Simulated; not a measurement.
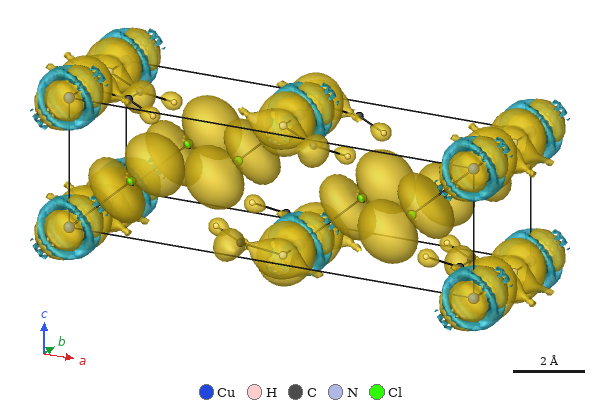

Figure 1: CuH4C4N2Cl2. Isosurfaces of the spin density at +0.005 (yellow) and −0.005 e/Å³ (cyan), seen slightly off an axis. Sticks mark near contacts.

Space group C2/m; spin-polarised.

Level of theory: DFT PBE+D3(BJ), scalar-relativistic, plane waves, PAW.

Describe the spin distribution.

Answer. The largest spin moments sit on Cu: +0.5 μB (×2) in one cell of 26 atoms, with smaller moments on other sites: N (up to +0.05 μB) and Cl (up to +0.10 μB): parallel main moments, as they must be, since the calculation's own cell holds one magnetic site. The cell of the calculation (13 atoms) carries 1.0 μB of net spin moment.

The PBE+D3(BJ) cell relaxation behind this (13 atoms in its input) took 2.5 min on 2 threads of Intel Xeon Platinum 8488C (Sapphire Rapids), with a peak memory of 1.1 GiB. The host was shared, and the program was a development build.
